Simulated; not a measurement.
**CH₉NSiSn: single points with varied inputs**

Aim: run CH₉NSiSn under a spread of inputs, and see what each costs and gives.

Computed with an electronic-structure code, Gaussian basis. Level: the settings change from run to run.

## (1) The molecule

The structure was relaxed beforehand with PBE0-D4 in a triple-zeta def2 set. Sn takes a core potential in def2 sets; no spin-orbit term is included.

SMILES `N[CH]([SiH3])[SnH3]`, 13 atoms, charge 0, spin multiplicity 1.

Atoms are counted from 1 here; the program's logs count them from 0.

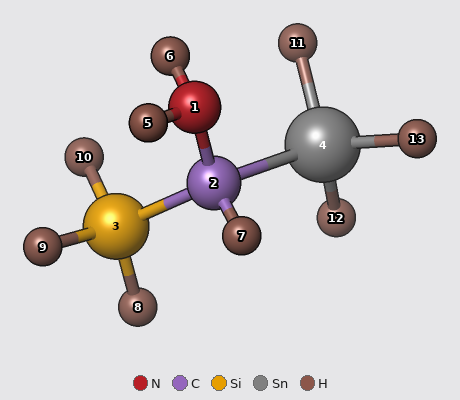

The structure; nitrogen red, carbon purple, silicon amber, tin grey, hydrogen brown; atoms are numbered from 1 in the order of the file.

## (2) revPBE/STO-3G

Set apart from the defaults: multiplicity 3, restricted open-shell orbitals, a grid of angular degree 11.

File in.yaml:

```yaml
crystal:
  periodic: [false, false, false]
  atoms:
    - {symbol: N, position_ang: [1.147855, 1.275532, -0.045280]}
    - {symbol: C, position_ang: [0.341132, 0.162407, 0.476287]}
    - {symbol: Si, position_ang: [-1.491217, 0.539503, 0.645151]}
    - {symbol: Sn, position_ang: [0.759477, -1.556668, -0.774373]}
    - {symbol: H, position_ang: [1.073801, 2.090324, 0.554603]}
    - {symbol: H, position_ang: [0.825026, 1.558693, -0.963157]}
    - {symbol: H, position_ang: [0.743843, -0.127453, 1.452909]}
    - {symbol: H, position_ang: [-2.240738, -0.583053, 1.275428]}
    - {symbol: H, position_ang: [-1.685027, 1.773757, 1.461139]}
    - {symbol: H, position_ang: [-2.062713, 0.796532, -0.707365]}
    - {symbol: H, position_ang: [0.636255, -1.032632, -2.397514]}
    - {symbol: H, position_ang: [-0.367399, -2.812526, -0.496274]}
    - {symbol: H, position_ang: [2.340002, -2.119015, -0.466855]}
basis:
  gaussian: {orbitals: STO-3G, final_grid: {core_spheres: 5, valence_spheres: 4, degree: 11}}
magnetization: {spin_polarized: false, initial_magnetization: 2}
hamiltonian: {xc: {name: revPBE}}
output: {forces: true}
```

Launch:

```console
$ dft run in.yaml --threads 4 --pin off --events-out ev --progress --plain --max-ram 10444MiB
```

The program printed:

```text
Functional definition: revPBE
  name "revPBE"
  cite "Zhang & Yang, Phys. Rev. Lett. 80, 890 (1998) doi:10.1103/PhysRevLett.80.890"
  cite "Perdew, Burke & Ernzerhof, Phys. Rev. Lett. 77, 3865 (1996) doi:10.1103/PhysRevLett.77.3865"
  parameter kappa = 1.245
  parameter beta = 0.06672455060314922
  exchange = pbe_x(kappa = kappa, mu = beta*pi^2/3)
  correlation = pbe_c(beta = beta)
726 factors; integrals over basis functions are off by at most 5.0e-5 eV
mean field evaluation 1: about -172729.9326 eV, gradient 2.1e1 eV
mean field evaluation 2: about -172729.8487 eV, gradient 2.1e1 eV
mean field evaluation 4: about -172724.1383 eV, gradient 3.2e1 eV
mean field evaluation 8: about -172732.1015 eV, gradient 1.5e0 eV
mean field evaluation 16: about -172732.1075 eV, gradient 2.2e-3 eV
mean field evaluation 32: about -172731.9144 eV, gradient 2.5e0 eV
mean field evaluation 64: about -172720.3528 eV, gradient 2.6e1 eV
mean field -172732.10745058 eV, -6347.7878667812 hartree, gradient 2.6e-5 eV, S^2 2.000000; 6 other end points of the search recorded, 0 dependent functions left out
the calculation of the forces begins
reference -172732.10754122 eV, -6347.7878701122 hartree; 44, 42 occupied and 11, 13 virtual orbitals, 726 factors
Total energy: -172732.10754122 eV, -6347.7878701122 hartree
Atom 0 at     1.147855     1.275532    -0.045280 Å, force    -0.178409    -2.559912     1.590511 eV/Å
Atom 1 at     0.341132     0.162407     0.476287 Å, force    -0.430100     5.119754     2.599350 eV/Å
Atom 2 at    -1.491217     0.539503     0.645151 Å, force    -2.091327     0.240350    -0.034509 eV/Å
Atom 3 at     0.759477    -1.556668    -0.774373 Å, force     1.832427    -5.442077    -3.334067 eV/Å
Atom 4 at     1.073801     2.090324     0.554603 Å, force     0.952147     2.077240     1.511648 eV/Å
Atom 5 at     0.825026     1.558693    -0.963157 Å, force    -0.961521     0.629009    -2.620414 eV/Å
Atom 6 at     0.743843    -0.127453     1.452909 Å, force     0.402029     0.073185     0.631227 eV/Å
Atom 7 at    -2.240738    -0.583053     1.275428 Å, force     0.334503     0.506825    -0.308209 eV/Å
Atom 8 at    -1.685027     1.773757     1.461139 Å, force    -0.267656    -0.102603    -0.210518 eV/Å
Atom 9 at    -2.062713     0.796532    -0.707365 Å, force     0.201055    -0.049806     0.683051 eV/Å
Atom 10 at     0.636255    -1.032632    -2.397514 Å, force     0.016885    -0.477707     0.755108 eV/Å
Atom 11 at    -0.367399    -2.812526    -0.496274 Å, force     0.595606     0.407647    -0.552698 eV/Å
Atom 12 at     2.340002    -2.119015    -0.466855 Å, force    -0.405640    -0.421905    -0.710480 eV/Å
Dipole moment:    -0.085363     0.716078     0.164620 e Å
```

It took 2.2 s on 4 threads of Arm Neoverse V2, shared host.

Largest force 6.640 eV/Å, dipole 3.55 D.

## (3) B2GP-PLYP/ANO-RCC-VTZP

Options: charge +1, multiplicity 2, coordinates scaled by 1.12, the search for lower states set to light.

File in.yaml:

```yaml
crystal:
  periodic: [false, false, false]
  atoms:
    - {symbol: N, position_ang: [1.285598, 1.428595, -0.050713]}
    - {symbol: C, position_ang: [0.382068, 0.181896, 0.533442]}
    - {symbol: Si, position_ang: [-1.670163, 0.604243, 0.722570]}
    - {symbol: Sn, position_ang: [0.850615, -1.743468, -0.867297]}
    - {symbol: H, position_ang: [1.202657, 2.341163, 0.621155]}
    - {symbol: H, position_ang: [0.924029, 1.745736, -1.078736]}
    - {symbol: H, position_ang: [0.833104, -0.142747, 1.627259]}
    - {symbol: H, position_ang: [-2.509626, -0.653020, 1.428479]}
    - {symbol: H, position_ang: [-1.887230, 1.986608, 1.636476]}
    - {symbol: H, position_ang: [-2.310238, 0.892115, -0.792249]}
    - {symbol: H, position_ang: [0.712606, -1.156548, -2.685216]}
    - {symbol: H, position_ang: [-0.411486, -3.150029, -0.555827]}
    - {symbol: H, position_ang: [2.620803, -2.373297, -0.522878]}
basis:
  gaussian: {orbitals: ANO-RCC-VTZP}
total_charge: 1
magnetization: {spin_polarized: true, initial_magnetization: 1}
hamiltonian: {xc: {name: B2GP-PLYP}}
scf: {lower_state_search: light}
```

Same command.

The program printed:

```text
Functional definition: B2GP-PLYP
  name "B2GP-PLYP"
  cite "Karton, Tarnopolsky, Lamère, Schatz & Martin, J. Phys. Chem. A 112, 12868 (2008) doi:10.1021/jp801805p"
  cite "Becke, Phys. Rev. A 38, 3098 (1988) doi:10.1103/PhysRevA.38.3098"
  cite "Lee, Yang & Parr, Phys. Rev. B 37, 785 (1988) doi:10.1103/PhysRevB.37.785"
  parameter a = 0.65
  parameter c = 0.36
  exchange = (1 - a)*b88_x + a*exact_x
  correlation = (1 - c)*lyp_c + c*(mp2_os + mp2_ss)
1821 factors; integrals over basis functions are off by at most 9.7e-4 eV
mean field evaluation 1: about -178574.8664 eV, gradient 4.5e1 eV
mean field evaluation 2: about -178574.9065 eV, gradient 4.5e1 eV
mean field evaluation 4: about -178584.1986 eV, gradient 1.7e1 eV
mean field evaluation 8: about -178587.3339 eV, gradient 5.4e0 eV
mean field evaluation 16: about -178588.1035 eV, gradient 7.5e-1 eV
mean field evaluation 32: about -178588.1137 eV, gradient 4.9e-4 eV
mean field evaluation 64: about -178588.0508 eV, gradient 2.0e0 eV
mean field -178588.11367587 eV, -6562.9921262170 hartree, gradient 7.3e-6 eV, S^2 0.770231; 4 other end points of the search recorded, 0 dependent functions left out
25 core orbitals not correlated: weight in the atoms' cores, before any rotation towards them, 1.000 or more for the frozen orbitals, at most 0.000 for the correlated occupied ones
reference -178588.11386272 eV, -6562.9921330837 hartree; 18, 17 occupied and 245, 246 virtual orbitals, 1821 factors
second order -32.50468777 eV of doubles, -0.00000000 eV of singles
Total energy: -178599.81555032 eV, -6563.4221621712 hartree
Relativity: scalar
```

Run time: 59 s. Hardware: 4 threads of Arm Neoverse V2, shared host; peak memory 1.9 GiB.

⟨S²⟩ 0.770.

## (4) PBEsol/def2-mTZVPP

File in.yaml:

```yaml
crystal:
  periodic: [false, false, false]
  atoms:
    - {symbol: N, position_ang: [1.147855, 1.275532, -0.045280]}
    - {symbol: C, position_ang: [0.341132, 0.162407, 0.476287]}
    - {symbol: Si, position_ang: [-1.491217, 0.539503, 0.645151]}
    - {symbol: Sn, position_ang: [0.759477, -1.556668, -0.774373]}
    - {symbol: H, position_ang: [1.073801, 2.090324, 0.554603]}
    - {symbol: H, position_ang: [0.825026, 1.558693, -0.963157]}
    - {symbol: H, position_ang: [0.743843, -0.127453, 1.452909]}
    - {symbol: H, position_ang: [-2.240738, -0.583053, 1.275428]}
    - {symbol: H, position_ang: [-1.685027, 1.773757, 1.461139]}
    - {symbol: H, position_ang: [-2.062713, 0.796532, -0.707365]}
    - {symbol: H, position_ang: [0.636255, -1.032632, -2.397514]}
    - {symbol: H, position_ang: [-0.367399, -2.812526, -0.496274]}
    - {symbol: H, position_ang: [2.340002, -2.119015, -0.466855]}
basis:
  gaussian: {orbitals: def2-mTZVPP}
hamiltonian: {xc: {name: PBEsol}}
output: {forces: true}
```

The command is unchanged.

The program printed:

```text
Functional definition: PBEsol
  name "PBEsol"
  cite "Perdew et al., Phys. Rev. Lett. 100, 136406 (2008) doi:10.1103/PhysRevLett.100.136406"
  cite "Perdew, Burke & Ernzerhof, Phys. Rev. Lett. 77, 3865 (1996) doi:10.1103/PhysRevLett.77.3865"
  parent pbesol
  exchange = pbesol_x
  correlation = pbesol_c
1481 factors; their error is unknown
mean field evaluation 1: about -16330.5800 eV, gradient 7.3e1 eV
mean field evaluation 2: about -16237.1588 eV, gradient 1.7e2 eV
mean field evaluation 4: about -16342.0115 eV, gradient 1.3e1 eV
mean field evaluation 8: about -16342.4074 eV, gradient 2.9e-1 eV
mean field evaluation 16: about -16342.3811 eV, gradient 2.9e-4 eV
mean field -16342.38114385 eV, -600.5714297729 hartree, gradient 1.9e-5 eV, S^2 0.000000; 0 other end points of the search recorded, 0 dependent functions left out
the calculation of the forces begins
reference -16342.38120660 eV, -600.5714320788 hartree; 29, 29 occupied and 122, 122 virtual orbitals, 1481 factors
Total energy: -16342.38120660 eV, -600.5714320788 hartree
Atom 0 at     1.147855     1.275532    -0.045280 Å, force     0.300512    -0.452096     0.099705 eV/Å
Atom 1 at     0.341132     0.162407     0.476287 Å, force    -0.025215     0.084471    -0.170471 eV/Å
Atom 2 at    -1.491217     0.539503     0.645151 Å, force     0.042869    -0.025875    -0.049426 eV/Å
Atom 3 at     0.759477    -1.556668    -0.774373 Å, force    -0.038462    -0.030044    -0.010601 eV/Å
Atom 4 at     1.073801     2.090324     0.554603 Å, force    -0.047522     0.408390     0.299783 eV/Å
Atom 5 at     0.825026     1.558693    -0.963157 Å, force    -0.184277     0.146191    -0.455004 eV/Å
Atom 6 at     0.743843    -0.127453     1.452909 Å, force     0.141247    -0.088466     0.326215 eV/Å
Atom 7 at    -2.240738    -0.583053     1.275428 Å, force    -0.128806    -0.152124     0.091839 eV/Å
Atom 8 at    -1.685027     1.773757     1.461139 Å, force    -0.020764     0.160610     0.113417 eV/Å
Atom 9 at    -2.062713     0.796532    -0.707365 Å, force    -0.078782     0.033124    -0.172648 eV/Å
Atom 10 at     0.636255    -1.032632    -2.397514 Å, force    -0.003397     0.027193    -0.088345 eV/Å
Atom 11 at    -0.367399    -2.812526    -0.496274 Å, force    -0.060375    -0.077824     0.004126 eV/Å
Atom 12 at     2.340002    -2.119015    -0.466855 Å, force     0.102973    -0.033551     0.011409 eV/Å
Dipole moment:    -0.035011     0.160852     0.073790 e Å
```

Wall time 1.7 s (4 threads of Arm Neoverse V2, shared host).

Largest force 0.552 eV/Å, dipole 0.87 D.

## (5) r2SCAN/def2-mTZVPP

Set apart from the defaults: finite nuclei, D3(BJ) with three-body dispersion, the search for lower states set to off.

Edit in.yaml of step 4 so:

```diff
@@ -17,4 +17,5 @@
 basis:
-  gaussian: {orbitals: def2-mTZVPP}
-hamiltonian: {xc: {name: PBEsol}}
+  gaussian: {orbitals: def2-mTZVPP, nuclear_model: gaussian}
+hamiltonian: {xc: {name: r2SCAN}, dispersion: d3bjatm}
+scf: {lower_state_search: off}
 output: {forces: true}
```

The command is unchanged.

The program printed:

```text
Functional definition: r2SCAN
  name "r2SCAN"
  cite "Furness, Kaplan, Ning, Perdew & Sun, J. Phys. Chem. Lett. 11, 8208 (2020) doi:10.1021/acs.jpclett.0c02405"
  cite "Furness, Kaplan, Ning, Perdew & Sun, J. Phys. Chem. Lett. 11, 9248 (2020) doi:10.1021/acs.jpclett.0c03077"
  parent r2scan
  parameter k0 = 0.174
  parameter k1 = 0.065
  parameter a1 = 4.9479
  exchange = r2scan_x(k0 = k0, k1 = k1, a1 = a1)
  correlation = r2scan_c
these checks for a lower state are left out or cut short: stability, starts, cluster_reference, orbital_swaps, neighbouring_geometries, increment
1481 factors; their error is unknown
mean field evaluation 1: about -16372.8393 eV, gradient 6.6e1 eV
mean field evaluation 2: about -16338.5021 eV, gradient 1.3e2 eV
mean field evaluation 4: about -16382.2800 eV, gradient 7.6e0 eV
mean field evaluation 8: about -16382.4230 eV, gradient 1.5e-1 eV
mean field evaluation 16: about -16382.3954 eV, gradient 1.6e-4 eV
mean field -16382.39540063 eV, -602.0419265867 hartree, gradient 4.3e-6 eV, S^2 0.000000; 0 other end points of the search recorded, 0 dependent functions left out
the calculation of the forces begins
reference -16382.39542088 eV, -602.0419273307 hartree; 29, 29 occupied and 122, 122 virtual orbitals, 1481 factors
Total energy: -16382.48438693 eV, -602.0451967729 hartree
Atom 0 at     1.147855     1.275532    -0.045280 Å, force     0.336333     0.088503    -0.083889 eV/Å
Atom 1 at     0.341132     0.162407     0.476287 Å, force    -0.170921    -0.131375     0.161779 eV/Å
Atom 2 at    -1.491217     0.539503     0.645151 Å, force    -0.134894     0.045483    -0.012866 eV/Å
Atom 3 at     0.759477    -1.556668    -0.774373 Å, force     0.021506    -0.128388    -0.106299 eV/Å
Atom 4 at     1.073801     2.090324     0.554603 Å, force    -0.047888     0.086632     0.043456 eV/Å
Atom 5 at     0.825026     1.558693    -0.963157 Å, force    -0.078054     0.048005    -0.065390 eV/Å
Atom 6 at     0.743843    -0.127453     1.452909 Å, force     0.049178     0.016714     0.062970 eV/Å
Atom 7 at    -2.240738    -0.583053     1.275428 Å, force     0.000174     0.020743    -0.008027 eV/Å
Atom 8 at    -1.685027     1.773757     1.461139 Å, force     0.000664    -0.027693    -0.013688 eV/Å
Atom 9 at    -2.062713     0.796532    -0.707365 Å, force     0.010046    -0.007765     0.031789 eV/Å
Atom 10 at     0.636255    -1.032632    -2.397514 Å, force     0.003897    -0.007892     0.008038 eV/Å
Atom 11 at    -0.367399    -2.812526    -0.496274 Å, force     0.007139    -0.001928    -0.008852 eV/Å
Atom 12 at     2.340002    -2.119015    -0.466855 Å, force     0.002821    -0.001040    -0.009022 eV/Å
Dipole moment:    -0.040369     0.155680     0.077001 e Å
Checks for a lower state left out: stability, starts, cluster_reference, orbital_swaps, neighbouring_geometries, increment
```

Wall time 2.5 s (4 threads of Arm Neoverse V2, shared host).

Largest force 0.358 eV/Å, dipole 0.86 D.

## (6) r2SCAN0/def2-SVP

Set apart from the defaults: the search for lower states set to off.

Edit in.yaml of step 5 so:

```diff
@@ -17,5 +17,4 @@
 basis:
-  gaussian: {orbitals: def2-mTZVPP, nuclear_model: gaussian}
-hamiltonian: {xc: {name: r2SCAN}, dispersion: d3bjatm}
+  gaussian: {orbitals: def2-SVP}
+hamiltonian: {xc: {name: r2SCAN0}}
 scf: {lower_state_search: off}
-output: {forces: true}
```

Launched as before.

The program printed:

```text
Functional definition: r2SCAN0
  name "r2SCAN0"
  cite "Bursch, Neugebauer, Ehlert & Grimme, J. Chem. Phys. 156, 134105 (2022) doi:10.1063/5.0086040"
  cite "Furness, Kaplan, Ning, Perdew & Sun, J. Phys. Chem. Lett. 11, 8208 (2020) doi:10.1021/acs.jpclett.0c02405"
  cite "Furness, Kaplan, Ning, Perdew & Sun, J. Phys. Chem. Lett. 11, 9248 (2020) doi:10.1021/acs.jpclett.0c03077"
  parent r2scan
  parameter a = 0.25
  parameter k0 = 0.174
  parameter k1 = 0.065
  parameter a1 = 4.9479
  exchange = (1 - a)*r2scan_x(k0 = k0, k1 = k1, a1 = a1) + a*exact_x
  correlation = r2scan_c
these checks for a lower state are left out or cut short: stability, starts, cluster_reference, orbital_swaps, neighbouring_geometries, increment
1402 factors; their error is unknown
mean field evaluation 1: about -16370.8040 eV, gradient 4.6e1 eV
mean field evaluation 2: about -16366.2829 eV, gradient 6.1e1 eV
mean field evaluation 4: about -16375.5224 eV, gradient 9.3e-1 eV
mean field evaluation 8: about -16375.6343 eV, gradient 2.9e-1 eV
mean field evaluation 16: about -16375.6345 eV, gradient 3.7e-6 eV
mean field -16375.63448001 eV, -601.7934673365 hartree, gradient 4.1e-6 eV, S^2 0.000000; 0 other end points of the search recorded, 0 dependent functions left out
reference -16375.63449056 eV, -601.7934677243 hartree; 29, 29 occupied and 88, 88 virtual orbitals, 1402 factors
Total energy: -16375.63449056 eV, -601.7934677243 hartree
Checks for a lower state left out: stability, starts, cluster_reference, orbital_swaps, neighbouring_geometries, increment
```

It took 1.6 s on 4 threads of Arm Neoverse V2, shared host.

## (7) SVWN5/ANO-RCC-VTZP

This run has unrestricted orbitals.

Edit in.yaml of step 6 so:

```diff
@@ -17,4 +17,5 @@
 basis:
-  gaussian: {orbitals: def2-SVP}
-hamiltonian: {xc: {name: r2SCAN0}}
-scf: {lower_state_search: off}
+  gaussian: {orbitals: ANO-RCC-VTZP}
+magnetization: {spin_polarized: true, initial_magnetization: 0}
+hamiltonian: {xc: {name: SVWN5}}
+output: {forces: true}
```

Launched as before.

The program printed:

```text
Functional definition: SVWN5
  name "SVWN5"
  cite "Dirac, Proc. Camb. Phil. Soc. 26, 376 (1930) doi:10.1017/S0305004100016108"
  cite "Slater, Phys. Rev. 81, 385 (1951) doi:10.1103/PhysRev.81.385"
  cite "Vosko, Wilk & Nusair, Can. J. Phys. 58, 1200 (1980) doi:10.1139/p80-159"
  exchange = slater_x
  correlation = vwn5_c
1966 factors; their error is unknown
mean field evaluation 1: about -178408.4088 eV, gradient 5.5e1 eV
mean field evaluation 2: about -178308.2967 eV, gradient 1.3e2 eV
mean field evaluation 4: about -178421.5216 eV, gradient 9.4e0 eV
mean field evaluation 8: about -178421.8765 eV, gradient 2.6e-1 eV
mean field evaluation 16: about -178421.8271 eV, gradient 6.2e-4 eV
mean field -178421.82712792 eV, -6556.8812082928 hartree, gradient 8.1e-6 eV, S^2 0.000000; 0 other end points of the search recorded, 0 dependent functions left out
the calculation of the forces begins
reference -178421.82720889 eV, -6556.8812112686 hartree; 43, 43 occupied and 245, 245 virtual orbitals, 1966 factors
Total energy: -178421.82720889 eV, -6556.8812112686 hartree
Relativity: scalar
Atom 0 at     1.147855     1.275532    -0.045280 Å, force    -0.105460    -0.703601     0.233452 eV/Å
Atom 1 at     0.341132     0.162407     0.476287 Å, force     0.048276     0.244840    -0.375319 eV/Å
Atom 2 at    -1.491217     0.539503     0.645151 Å, force     0.281927    -0.114887    -0.071267 eV/Å
Atom 3 at     0.759477    -1.556668    -0.774373 Å, force    -0.079292     0.139346     0.117886 eV/Å
Atom 4 at     1.073801     2.090324     0.554603 Å, force     0.004340     0.356042     0.285275 eV/Å
Atom 5 at     0.825026     1.558693    -0.963157 Å, force    -0.120977     0.097638    -0.439379 eV/Å
Atom 6 at     0.743843    -0.127453     1.452909 Å, force     0.092232    -0.096352     0.224449 eV/Å
Atom 7 at    -2.240738    -0.583053     1.275428 Å, force    -0.087395    -0.123063     0.067719 eV/Å
Atom 8 at    -1.685027     1.773757     1.461139 Å, force     0.008076     0.127606     0.079394 eV/Å
Atom 9 at    -2.062713     0.796532    -0.707365 Å, force    -0.037628     0.026112    -0.137956 eV/Å
Atom 10 at     0.636255    -1.032632    -2.397514 Å, force    -0.005323     0.026757     0.010871 eV/Å
Atom 11 at    -0.367399    -2.812526    -0.496274 Å, force    -0.010544     0.003982     0.000167 eV/Å
Atom 12 at     2.340002    -2.119015    -0.466855 Å, force     0.011767     0.015580     0.004708 eV/Å
Dipole moment:    -0.024890     0.141583     0.077032 e Å
```

Wall time 10 s (4 threads of Arm Neoverse V2, shared host); peak memory 0.8 GiB.

Largest force 0.749 eV/Å, dipole 0.78 D, ⟨S²⟩ 0.000.

## (8) CCSD/def2-mTZVP

Set apart from the defaults: 2 DIIS vectors.

Edit in.yaml of step 7 so:

```diff
@@ -17,5 +17,4 @@
 basis:
-  gaussian: {orbitals: ANO-RCC-VTZP}
-magnetization: {spin_polarized: true, initial_magnetization: 0}
-hamiltonian: {xc: {name: SVWN5}}
-output: {forces: true}
+  gaussian: {orbitals: def2-mTZVP}
+hamiltonian: {xc: {name: HF}}
+correlation: {method: ccsd, diis_vectors: 2}
```

Same command.

The program printed:

```text
Functional definition: HF
  name "HF"
  cite "Fock, Z. Phys. 61, 126 (1930) doi:10.1007/BF01340294"
  parent pbe
  exchange = exact_x
  correlation = 0
1274 factors; integrals over basis functions are off by at most 9.0e-4 eV
mean field evaluation 1: about -16318.0254 eV, gradient 3.4e1 eV
mean field evaluation 2: about -16318.0269 eV, gradient 3.4e1 eV
mean field evaluation 4: about -16321.3509 eV, gradient 3.8e0 eV
mean field evaluation 8: about -16321.4077 eV, gradient 1.3e-1 eV
mean field evaluation 16: about -16321.4069 eV, gradient 3.9e-1 eV
mean field -16321.40779881 eV, -599.8006735587 hartree, gradient 1.0e-6 eV, S^2 0.000000; 0 other end points of the search recorded, 0 dependent functions left out
11 core orbitals not correlated: weight in the atoms' cores, before any rotation towards them, 1.000 or more for the frozen orbitals, at most 0.000 for the correlated occupied ones
reference -16321.40779881 eV, -599.8006735587 hartree; 18, 18 occupied and 94, 94 virtual orbitals, 1274 factors
second order -14.58007528 eV of doubles, -0.00000000 eV of singles
cycle   1  -15.38538626 eV  change   -8.1e-1 eV  update   1.1e-1
cycle   2  -16.01929869 eV  change   -6.3e-1 eV  update   3.7e-2
cycle   3  -16.10872091 eV  change   -8.9e-2 eV  update   1.4e-2
cycle   4  -16.10720164 eV  change    1.5e-3 eV  update   3.5e-3
cycle   5  -16.10669273 eV  change    5.1e-4 eV  update   1.5e-3
cycle   6  -16.10367596 eV  change    3.0e-3 eV  update   5.3e-4
cycle   7  -16.10277247 eV  change    9.0e-4 eV  update   2.1e-4
cycle   8  -16.10226850 eV  change    5.0e-4 eV  update   9.4e-5
cycle   9  -16.10211033 eV  change    1.6e-4 eV  update   4.3e-5
cycle  10  -16.10206946 eV  change    4.1e-5 eV  update   2.0e-5
Total energy: -16337.50986827 eV, -600.3924136970 hartree
```

Wall time 6 s (4 threads of Arm Neoverse V2, shared host); peak memory 0.69 GiB.

T1 0.013.

(Part 1 of 2 ends here.)
